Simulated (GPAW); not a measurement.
# A GW chain in GPAW: HfSeS (P3m1)

Aim: the G0W0 gap of HfSeS (P3m1) on LDA, step by step.

Main program and level: GPAW 26.7.0; LDA and many-body steps on it, plane waves.

### 1. The structure

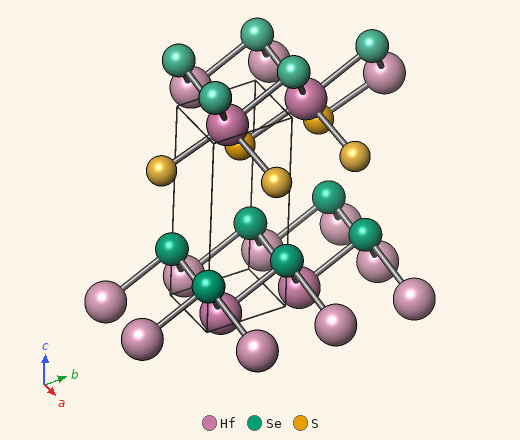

Start, viewed slightly off an axis; hafnium pink, selenium teal, sulfur orange. 1×2×1 cells are drawn. Some periodic images of atoms are drawn too.

As a file:

```cif
data_structure
_symmetry_space_group_name_H-M 'P 1'
_symmetry_Int_Tables_number 1
_cell_length_a 3.7020
_cell_length_b 3.7020
_cell_length_c 6.2832
_cell_angle_alpha 90.000
_cell_angle_beta 90.000
_cell_angle_gamma 120.000
_cell_volume 74.57
loop_
_atom_site_label
_atom_site_type_symbol
_atom_site_fract_x
_atom_site_fract_y
_atom_site_fract_z
_atom_site_occupancy
Hf1 Hf 0.66667 0.33333 0.98812 1
Se2 Se 0.00000 0.00000 0.24248 1
S3 S 0.33333 0.66667 0.76939 1
```

The cell and positions are those that the Materials Project relaxed with its own functionals (PBE, PBE+U or r2SCAN), kept fixed. Spin-orbit coupling is left out unless a step names it.

### 2. Ground state

This step: GPAW 26.7.0; DFT, LDA, plane waves, PAW.

The ground-state density comes first.

File run.py:

```python
import json
import numpy as np
from gpaw.mpi import world
from ase import Atoms
from gpaw import GPAW, PW, FermiDirac

atoms = Atoms(['Hf', 'Se', 'S'],
    cell=[[3.7020407655, 0.0000000000, 0.0000000000],
      [-1.8510203827, 3.2060613488, 0.0000000000],
      [0.0000000000, 0.0000000000, 6.2831612907]],
    scaled_positions=[[0.6666666667, 0.3333333333, 0.9881210900],
      [0.0000000000, 0.0000000000, 0.2424842600],
      [0.3333333333, 0.6666666667, 0.7693946500]],
    pbc=(True, True, True))
calc = GPAW(mode=PW(450),
    xc='LDA',
    kpts={'size': (6, 6, 4), 'gamma': True},
    occupations=FermiDirac(0.001),
    nbands=-7,
    convergence={'density': 1e-6, 'bands': -3},
    maxiter=100,
    txt='gs.txt')
atoms.calc = calc
res = {'energy': atoms.get_potential_energy()}
kpts = calc.get_ibz_k_points()
res['kpts'] = kpts
res['eigenvalues'] = [calc.get_eigenvalues(kpt=k) for k in range(len(kpts))]
res['n_electrons'] = calc.get_number_of_electrons()
calc.write('gs.gpw')

if world.rank == 0:
    with open('result.json', 'w') as f:
        json.dump(res, f, default=lambda x: x.tolist())
```

Started as:

```console
mpirun -n 4 gpaw python run.py
```

Numbers of over 12 decimals in the logs are rounded to 6 here.

The log of the run:

```text
__  _  _
 | _ |_)|_||  |
 |__||  | ||/\| - 26.7.0

Input parameters:
  mode=PW(ecut=450.000000),
  convergence={'density': 1e-06, 'bands': -3},
  kpts=MonkhorstPack(size=(6, 6, 4), gamma=True),
  maxiter=100,
  nbands=-7,
  occupations=Occupations(name='fermi-dirac', width=0.001, fixmagmom=False),
  xc=XC(name='LDA')
  [... matrices ...]
Diagonalizing LCAO Hamiltonian
Converting LCAO to pw mode

            Hf
        S

       Se

Atoms  # Å, Bohr magnetons
|   | symbol |         x |        y |        z |    initial magnetic moments |
| 0 |     Hf |  1.851020 | 1.068687 | 6.208524 | ( 0.0000,  0.0000,  0.0000) |
| 1 |     Se |  0.000000 | 0.000000 | 1.523568 | ( 0.0000,  0.0000,  0.0000) |
| 2 |      S | -0.000000 | 2.137374 | 4.834231 | ( 0.0000,  0.0000,  0.0000) |

Unit cell  # Å
| periodic |         x |        y |        z |  lengths |     angles |
|      yes |  3.702041 | 0.000000 | 0.000000 | 3.702041 |  90.000000 |
|      yes | -1.851020 | 3.206061 | 0.000000 | 3.702041 |  90.000000 |
|      yes |  0.000000 | 0.000000 | 6.283161 | 6.283161 | 120.000000 |

Number of symmetries: 6
Symmetry operations  # r_c * U_cc + t_c -> r_c
|   | kind |            matrix            |
| 0 |  σ   |  1, 1, 0,  0,-1, 0,  0, 0, 1 |
| 1 |  E   |  1, 0, 0,  0, 1, 0,  0, 0, 1 |
| 2 |  C3  |  0, 1, 0, -1,-1, 0,  0, 0, 1 |
| 3 |  σ   |  0,-1, 0, -1, 0, 0,  0, 0, 1 |
| 4 |  σ   | -1, 0, 0,  1, 1, 0,  0, 0, 1 |
| 5 |  C3  | -1,-1, 0,  1, 0, 0,  0, 0, 1 |

BZ-sampling:
  Number of BZ points: 144
  Number of IBZ points: 24

  Monkhorst-Pack size: [6, 6, 4]
  Monkhorst-Pack shift: [0.083333, 0.083333, 0.125]

K-points  # in reciprocal-cell coordinates
|     |                                coordinates |     weight |
|   0 | (  0.00000000,   0.00000000,   0.00000000) | 0.00694444 |
|   1 | (  0.00000000,   0.00000000,   0.25000000) | 0.01388889 |
|   2 | (  0.00000000,   0.00000000,   0.50000000) | 0.00694444 |
|   3 | (  0.16666667,   0.00000000,  -0.25000000) | 0.04166667 |
|   4 | (  0.16666667,   0.00000000,   0.00000000) | 0.04166667 |
|   5 | (  0.16666667,   0.00000000,   0.25000000) | 0.04166667 |
|   6 | (  0.16666667,   0.00000000,   0.50000000) | 0.04166667 |
|   7 | (  0.33333333,  -0.16666667,   0.00000000) | 0.04166667 |
|   8 | (  0.33333333,  -0.16666667,   0.25000000) | 0.08333333 |
|   9 | (  0.33333333,  -0.16666667,   0.50000000) | 0.04166667 |
| ... |                                            |            |
|  23 | (  0.50000000,   0.50000000,   0.50000000) | 0.02083333 |

Plane wave coefficients: 1641
Cutoff: 450.000000 eV

Spin-components: 1 (collinear spins)
Bands:           19
Projectors:      16
Spin-degeneracy: 2
Datatype:        complex128

  Storage: CPU
  Wave functions: 11_885_184 bytes (2_971_296 per core)
  Projectors: 17_515_008 bytes (4_378_752 per core)
  [... matrices ...]
Parallelization:
  kpt:    4
  domain: 1
  band:   1

Density:
  Valence electrons: 24.0
  Components: 1
  Grid points: [20 20 32]
  Charge: 0.0  # |e|

Potential:
  Grid points: [20 20 32]

species:
  Hf:
    name:    Hafnium
    Z:       72.0
    valence: 12
    core:    60
    charge:  0.0  # [|e|]
    compensation charges:
      type: gauss
      rc: 0.41  # [Å]
      lmax: 2
    cutoffs:
      filter: 2.36  # [Å]
      core: 4.02  # [Å]
    projectors
    | kind |    occ | energy [eV] | rcut [Å] |
    |   5s |  2.000 |     -66.988 |    1.397 |
    |   6s |  2.000 |      -5.250 |    1.397 |
    |   5p |  6.000 |     -35.740 |    1.307 |
    |   6p |  0.000 |      -1.470 |    1.307 |
    |   5d |  2.000 |      -2.880 |    1.334 |
    |    d |        |      24.331 |    1.334 |

    Using partial waves for Hf as LCAO basis

  Se:
    name:    Selenium
    Z:       34.0
    valence: 6
    core:    28
    charge:  0.0  # [|e|]
    compensation charges:
      type: gauss
      rc: 0.27  # [Å]
      lmax: 2
    cutoffs:
      filter: 1.77  # [Å]
      core: 2.67  # [Å]
    projectors
    | kind |    occ | energy [eV] | rcut [Å] |
    |   4s |  2.000 |     -17.472 |    0.847 |
    |   4p |  4.000 |      -6.656 |    1.005 |
    |    s |        |       9.739 |    0.847 |
    |    p |        |      20.555 |    1.005 |
    |    d |        |       0.000 |    0.847 |

    Using partial waves for Se as LCAO basis

  S:
    name:    Sulfur
    Z:       16.0
    valence: 6
    core:    10
    charge:  0.0  # [|e|]
    compensation charges:
      type: gauss
      rc: 0.24  # [Å]
      lmax: 2
    cutoffs:
      filter: 1.77  # [Å]
      core: 1.66  # [Å]
    projectors
    | kind |    occ | energy [eV] | rcut [Å] |
    |   3s |  2.000 |     -17.278 |    0.974 |
    |   3p |  4.000 |      -7.106 |    0.979 |
    |    s |        |       9.933 |    0.974 |
    |    p |        |      20.105 |    0.979 |
    |    d |        |       0.000 |    0.900 |

    Using partial waves for S as LCAO basis

Reference energy: -486483.086072  # eV

eigensolver:
  PPCG
  Converge bands: -3
  niter=2

density mixing:
  MSR1-Mixer
  Pratt-step length: 0.05
  Maximum mixing coefficient: 0.75
  Old densities: 10
  SVD Regularization: 0.005
  Good broyden scale: 1.0
  Trust region scale: 1.0
  Backstep threshold: 4.0
  History deletion threshold: 6.0
  Fourier metric: weight=20.0, sigma=0.015

occupation numbers:
  Fermi-Dirac:
    width: 0.0010  # eV

poisson solver:
  ecut: 3600.000000  # eV

xc functional:
  name: None

Initialization done in: 1.762 s

convergence criteria:
- Maximum integral of absolute [dens]ity change: 1e-06 electrons / valence electron
- Maximum [total energy] change in last 3 cyles: 0.0005 eV / valence electron
- Maximum integral of absolute [eigenst]ate change: 4e-08 eV^2 / valence electron
maximum number of iterations: 100

SCF iterations
|iter     |     time |      energy | eigst |  dens |
|iter:   1|  |  -22.159024 | +0.74 |       |
|iter:   2|  |  -21.998671 | -0.89 | -1.05 |
|iter:   3|  |  -21.463516 | -0.73 | -1.10 |
|iter:   4|  |  -21.453929 | -1.51 | -1.61 |
|iter:   5|  |  -21.452223c| -2.23 | -1.91 |
|iter:   6|  |  -21.449435c| -2.94 | -2.15 |
|iter:   7|  |  -21.449421c| -4.20 | -3.19 |
|iter:   8|  |  -21.449412c| -5.58 | -3.46 |
|iter:   9|  |  -21.449412c| -6.76 | -3.96 |
|iter:  10|  |  -21.449412c| -7.36 | -4.69 |
|iter:  11|  |  -21.449412c| -7.84c| -5.45 |
|iter:  12|  |  -21.449412c| -8.13c| -5.95 |
|iter:  13|  |  -21.449412c| -8.40c| -6.54c|

Converged in 13 steps
SCF loop duration: 2.908 s (0.224 s/step)
Energy contributions relative to reference atoms: (reference = -486483.086072)
  [... matrices ...]
Energy contributions:
  Kinetic:          18.259495
  Coulomb:         -20.724150
  Zero:             -0.421497
  External:          0.000000
  Xc:              -18.563260
  Entropy:          -0.000000
  Spinorbit:         0.000000
  ----------------------------
  Free energy:     -21.449412
  Extrapolated:    -21.449412

dipole moment: (-5.071711, -12.849458, 21.109425)  # |e|*Ang

Fermi level: 5.453
Eigenvalues  # (at kpt = [0.000, 0.000, 0.000])
| band index |      eig [eV] | occ [0-2] |
|          0 |       -57.355 |     2.000 |
|        ... |               |           |
|          4 |        -8.422 |     2.000 |
|          5 |        -6.956 |     2.000 |
|          6 |         0.054 |     2.000 |
|          7 |         1.964 |     2.000 |
|          8 |         1.964 |     2.000 |
|          9 |         4.584 |     2.000 |
|         10 |         4.917 |     2.000 |
|         11 |         4.917 |     2.000 |
|         12 |         6.387 |     0.000 |
|         13 |         6.387 |     0.000 |
|         14 |         6.944 |     0.000 |
|         15 |         9.315 |     0.000 |
|         16 |         9.996 |     0.000 |
|         17 |         9.996 |     0.000 |
|         18 |        10.273 |     0.000 |

Gap: 0.647 eV
Transition (v -> c):
  (s=0, k=0, n=11, [0.00, 0.00, 0.00]) -> (s=0, k=23, n=12, [0.50, 0.50, 0.50])
Direct/indirect transitions are different
Direct gap: 1.471 eV
Transition at: (s=0, k=0, n=11, [0.00, 0.00, 0.00])
# Writing to gs.gpw (mode='')
  [... matrices ...]
```

Run time: 6.5 s. Hardware: 4 MPI ranks of Intel Xeon 6975P-C (Granite Rapids), shared host; peak memory 0.69 GiB; 25 s of CPU time.

Numbers from this step:

```yaml
total_energy: -21.45 eV
gap: 0.6467 eV
k_of_the_valence_top: 0, 0, 0
k_of_the_conduction_bottom: 0.5, 0.5, 0.5
least_direct_gap: 1.471 eV
```

The gap is indirect, with the least direct gap 0.82 eV higher.

### 3. Empty states on the mesh, 3×3×2 mesh, 352 bands

The sums over transitions need many empty states on a uniform mesh; this step solves for them.

File run.py:

```python
import json
import numpy as np
from gpaw.mpi import world
from gpaw import GPAW

calc = GPAW('gs.gpw').fixed_density(kpts={'size': (3, 3, 2), 'gamma': True},
    parallel={'domain': 1, 'band': 1},
    txt='nscf.txt')
calc.diagonalize_full_hamiltonian(nbands=352)
calc.write('full.gpw', mode='all')
res = {}
kpts = calc.get_ibz_k_points()
res['kpts'] = kpts
res['eigenvalues'] = [calc.get_eigenvalues(kpt=k) for k in range(len(kpts))]
res['n_electrons'] = calc.get_number_of_electrons()

if world.rank == 0:
    with open('result.json', 'w') as f:
        json.dump(res, f, default=lambda x: x.tolist())
```

Started as:

```console
mpirun -n 4 gpaw python run.py
```

The log of the run:

```text
Diagonalizing LCAO Hamiltonian
Converting LCAO to pw mode
convergence criteria:
- Maximum integral of absolute [eigenst]ate change: 4e-08 eV^2 / valence electron
maximum number of iterations: 100

SCF iterations
|iter     |     time |      energy | eigst |  dens |
|iter:   1|  |             | +0.49 |       |
|iter:   2|  |             | -0.85 |       |
|iter:   3|  |             | -2.07 |       |
[...]
|iter:   9|  |             | -6.74 |       |
|iter:  10|  |             | -7.29 |       |
|iter:  11|  |             | -7.72c|       |
SCF steps: 11
  __  _  _
 | _ |_)|_||  |
 |__||  | ||/\| - 26.7.0

Input parameters:
  mode=PW(ecut=450.000000),
  convergence={'density': 1e-06, 'bands': -3},
  gpts=array([20, 20, 32]),
  kpts=MonkhorstPack(size=(3, 3, 2), gamma=True),
  maxiter=100,
  nbands=19,
  occupations=Occupations(name='fermi-dirac', width=0.001, fixmagmom=False),
  parallel={'domain': 1, 'band': 1},
  xc=XC(name='LDA')
Matrix size: 1629x1629
# Writing to full.gpw (mode='all')
  [... matrices ...]

timing:  # [seconds]
  Total: 7.947  # ━━━━━━━━━━━━━━━━━━━━━━━━━━━━━━━━━━━━━━━━━━━━━━━━━━━━━━━━━━━
```

Elapsed: 13 s, on 4 MPI ranks; peak memory 1.4 GiB; 51 s of CPU time.

This step gave:

- gap: 0.8242 eV
- k of the valence top: 0, 0, 0
- k of the conduction bottom: 0.3333, 0, 0.5
- least direct gap: 1.471 eV
- k points computed: 6
- lowest point of the top converged band, above the valence top: 148.9962 eV

On this mesh the gap is 0.824 eV. The earlier step found 0.647 eV, so this mesh misses an edge.

### 4. Screening and self-energy, 3×3×2 mesh, 159 bands, screening to 96 eV

Now the one-shot GW correction: screening in the RPA, then the self-energy of the levels asked for.

This step: G0W0 on LDA, plane waves, PAW.

File run.py:

```python
import json
import numpy as np
from gpaw.mpi import world
from gpaw.response.g0w0 import G0W0

gw = G0W0('full.gpw',
    filename='gw',
    kpts=[0, 3],
    bands=(10, 14),
    ecut=96,
    nbands=159,
    integrate_gamma='WS',
    ppa=True)
gw.calculate()
res = {mode: {k: v for k, v in r.items() if k != 'sigma_eskwn'}
       for mode, r in gw.all_results.items()}

if world.rank == 0:
    with open('result.json', 'w') as f:
        json.dump(res, f, default=lambda x: x.tolist())
```

Started as:

```console
mpirun -n 4 gpaw python run.py
```

The log of the run:

```text
Using integrator: PointIntegrator
FrequencyGridDescriptor(from 0.000+0.000j to 0.000+27.211j eV, 2 points)
Nonperiodic BCs:  [False False False]
Using integrator: PointIntegrator
FrequencyGridDescriptor(from 0.000+0.000j to 0.000+27.211j eV, 2 points)
Nonperiodic BCs:  [False False False]
  ___  _ _ _
 |   || | | |
 | | || | | |
 |__ ||_____|
 |___|

BZ k-points: Symmetries present (total): 6

  [... matrices ...]
18 k-points: 3 x 3 x 2 Monkhorst-Pack grid + [0.000000,0.000000,1/4]
6 k-points in the irreducible part of the Brillouin zone
       k-points in crystal coordinates                weights
   0:     0.00000000    0.00000000    0.00000000          1/18
   1:     0.00000000    0.00000000    0.50000000          1/18
   2:     0.33333333    0.00000000    0.00000000          6/18
   3:     0.33333333    0.00000000    0.50000000          6/18
   4:     0.33333333    0.33333333    0.00000000          2/18
   5:     0.33333333    0.33333333    0.50000000          2/18

Distributing spins, k-points and bands (1 x 2 x 4) over 4 processes
Number of blocks: 1

Quasi particle states:
k-points (IBZ indices): [0, 3]
Band range: (10, 14)
  [... matrices ...]
Computational parameters:
Plane wave cut-off: 96 eV
Number of bands: 159
Coulomb cutoff: None
Broadening: 0.1 eV

fxc modes: GW
Kernel: RPA
Using Godby-Needs plasmon-pole approximation:
  Fitting energy: i*E0, E0 = 1.000 Hartree
Summing all q:

Calculating screened Coulomb potential
No Coulomb truncation
FrequencyGridDescriptor(from 0.000+0.000j to 0.000+27.211j eV, 2 points)
Removing empty qpoint cache files...

Calculating chi0 body with:
    Ground state adapter containing:
    Number of spins: 1
    Number of kpoints: 18
    Number of irreducible kpoints: 6
    Number of completely occupied states: 12
    Number of partially occupied states: 12
    Occupied states memory: 2.34375 M / cpu

    Linear response parametrization:
    q_c: [0.0, 0.0, 0.0]
    Number of frequency points: 2
    Planewave cutoff: 96.0
    Number of bands: 159
    Number of planewaves: 149
    Broadening (eta): 1e-06
    comm.size: 4
    kncomm.size: 4
    blockcomm.size: 1

    Memory estimate of potentially large arrays:
        chi0_wGG: 0.677521 M / cpu
Integrating chi0 body.

Symmetries of q_c:
    Direct symmetries (Uq -> q): 6
    Indirect symmetries (TUq -> q): 6
In total 12 allowed symmetries.

  [... matrices ...]
6 groups of equivalent kpoints. 66.666667% reduction.

Integral kind: response function
Integrating chi0 head and wings.

Symmetries of q_c:
    Direct symmetries (Uq -> q): 6
    Indirect symmetries (TUq -> q): 6
In total 12 allowed symmetries.

  [... matrices ...]
6 groups of equivalent kpoints. 66.666667% reduction.

Integral kind: response function wings

Calculating chi0 body with:
    Ground state adapter containing:
    Number of spins: 1
    Number of kpoints: 18
    Number of irreducible kpoints: 6
    Number of completely occupied states: 12
    Number of partially occupied states: 12
    Occupied states memory: 2.34375 M / cpu

[... the further q-points ...]

Results:
f:      Occupation numbers
eps:     KS-eigenvalues [eV]
vxc:     KS vxc [eV]
exx:     Exact exchange [eV]
sigma:   Self-energies [eV]
dsigma:  Self-energy derivatives
Z:       Renormalization factors
qp:      QP-energies [eV]

k-point 0 (0): (0.000, 0.000, 0.000)                GW
band       f     eps     vxc     exx   sigma  dsigma       Z      qp
                                                                   GW
  10   1.000   4.917 -16.201 -18.284   1.785  -0.275   0.784   4.684
  11   1.000   4.917 -16.201 -18.284   1.785  -0.275   0.784   4.684
  12   0.000   6.387 -16.354 -10.569  -4.523  -0.266   0.790   7.384
  13   0.000   6.387 -16.354 -10.569  -4.523  -0.266   0.790   7.384

k-point 1 (3): (0.333, 0.000, 0.500)                GW
band       f     eps     vxc     exx   sigma  dsigma       Z      qp
                                                                   GW
  10   1.000   3.758 -15.114 -17.521   2.024  -0.284   0.779   3.460
  11   1.000   3.793 -15.575 -17.858   1.921  -0.278   0.783   3.510
  12   0.000   5.741 -14.832  -9.719  -4.099  -0.260   0.794   6.545
  13   0.000   7.972 -17.747 -11.422  -4.938  -0.281   0.781   9.054
```

Wall time 19 s (4 MPI ranks); peak memory 1.4 GiB.

Numbers from this step:

| Quantity | Value |
| --- | --- |
| G0W0 gap on the points computed | 1.862 eV |
| least direct G0W0 gap on the computed points | 2.700 eV |
| Z at the valence top | 0.7842 |
| Z at the conduction bottom | 0.7937 |
| starting gap on the mesh | 0.8242 eV |
| k of the valence top | 0, 0, 0 |
| k of the conduction bottom | 0.3333, 0, 0.5 |

The gap on the mesh goes from 0.82 eV to 1.86 eV, a correction of +1.04 eV. The start differs from the 0.65 eV found before because the two sample other k points.

Limits: finite bands, cutoff and mesh; no spin-orbit coupling; coarse k mesh. v1 is the top filled band, c1 the lowest empty one. Levels before and after the correction, in eV, zero at the valence-band top of each column:

|  | conduction bottom | valence top |
| --- | --- | --- |
| Kohn-Sham | 0.82 | 0.00 |
| G0W0 | 1.86 | 0.00 |

|  | level | energy (eV) |
| --- | --- | --- |
| Kohn-Sham | Γ v2-v1 | 0.000 |
| Kohn-Sham | Γ c1-c2 | 1.471 |
| Kohn-Sham | (0.333 0 0.5) v2 | -1.159 |
| Kohn-Sham | (0.333 0 0.5) v1 | -1.124 |
| Kohn-Sham | (0.333 0 0.5) c1 | 0.824 |
| Kohn-Sham | (0.333 0 0.5) c2 | 3.055 |
| G0W0 | Γ v2-v1 | 0.000 |
| G0W0 | Γ c1-c2 | 2.700 |
| G0W0 | (0.333 0 0.5) v2 | -1.223 |
| G0W0 | (0.333 0 0.5) v1 | -1.174 |
| G0W0 | (0.333 0 0.5) c1 | 1.862 |
| G0W0 | (0.333 0 0.5) c2 | 4.371 |

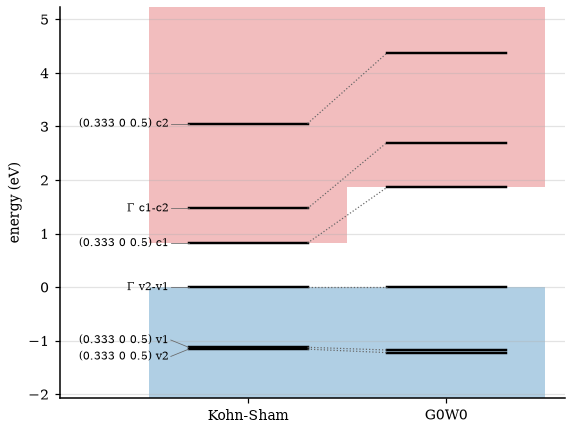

Levels before and after the correction. Shaded: valence and conduction bands.

### 5. Where the time went

Times are wall times on 4 MPI ranks of Intel Xeon 6975P-C (Granite Rapids), shared host, good to a factor of about two.

| step | time | share | memory (GiB) |
| --- | --- | --- | --- |
| ground state | 6.5 s | 17 % | 0.69 |
| empty states on the mesh | 13 s | 34 % | 1.4 |
| screening and self-energy | 19 s | 49 % | 1.4 |

### 6. Results

```json
{
  "LDA gap": "0.65 eV, indirect",
  "G0W0 gap on the mesh": "1.86 eV",
  "G0W0 gap over the zone (rigid shift)": "1.68 eV",
  "GW settings": "3×3×2 mesh, 159 bands, screening to 96 eV, Godby-Needs plasmon pole",
  "known limits": "not at the basis limit; no spin-orbit coupling; coarse k mesh"
}
```

What this shows: G0W0 moves the gap on the mesh from 0.82 eV to 1.86 eV (+1.04 eV), with Z of 0.78 and 0.79 at the edges. The mesh misses the band edges by 0.18 eV in all; a rigid shift gives 1.68 eV for the zone. Only 2 of the mesh's irreducible points were corrected, so a valley elsewhere could overtake. Bands and cutoff are finite, so the gap is not at the basis limit. The miss can reach some tenths of an eV and take either sign; the mesh is an error of its own. These stock PAW sets were not made for GW; the filled d or f shell of Hf and Se lies in the frozen core, which bears on start and correction. In the G0W0 run levels were corrected at 2 k points alone, so a gap called «on the mesh» is the least over those, and an edge elsewhere would be missed. A denser mesh or path gives a starting gap of 0.65 eV: the GW mesh misses a band edge, so its gaps are not the fundamental one. The 3×3×2 mesh is coarse for this cell, which bears on the long-range parts of exchange and screening. The many-body steps are scalar-relativistic: spin-orbit coupling is not in them.

[Paths, hosts, dates, memory and timing lines, banners, echoed tables and standing remarks are left out of the program output.]

[Logs are printed without paths, hosts, clocks, repeated set-up lines and the standing remarks that a program may print on its own settings, such as how far it seeks lower states.]

[Runs of the session that timed out or met a known fault of the program may be left out.]

[Hosts, paths, dates, database ids (printed as entryN), source tags and the programs' standing remarks are cut or masked in the printed files.]
